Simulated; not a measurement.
# Soft modes of Na

Na, cubic, space group Pm3̄m (No. 221); a = 3.315 Å. The plot shows phonons computed with LDA by linear response on a 4 × 4 × 4 mesh of wavevectors (a plane-wave cutoff of 1197 eV and 12 × 12 × 12 k-points).

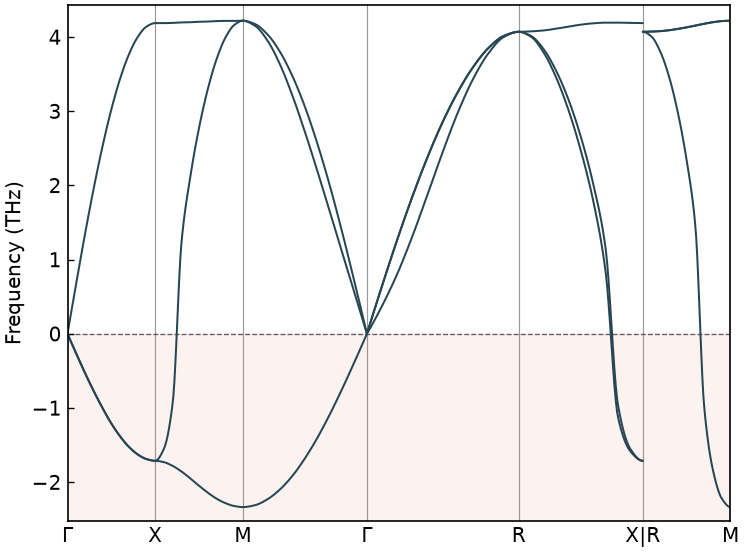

Imaginary frequencies are drawn below zero, as usual. Two branches dip below zero; the softest mode has 2.34i THz, at M. In the harmonic approximation the energy therefore falls when the atoms are displaced along that mode, so this structure of Na isn't a minimum of the energy with LDA. Interpolated over the whole Brillouin zone, roughly 23 % of the modes are imaginary. Whether the structure survives at higher temperature isn't settled by this: that takes anharmonic calculations.

This is not the usual form of Na, which has the space group Im3̄m.

The run (DFPT phonons, LDA, Na, 1 atom, k-mesh 12×12×12, cutoff 1197.3 eV, q-mesh 4×4×4) took 94 s on 4 threads of Arm Neoverse V2, shared host.
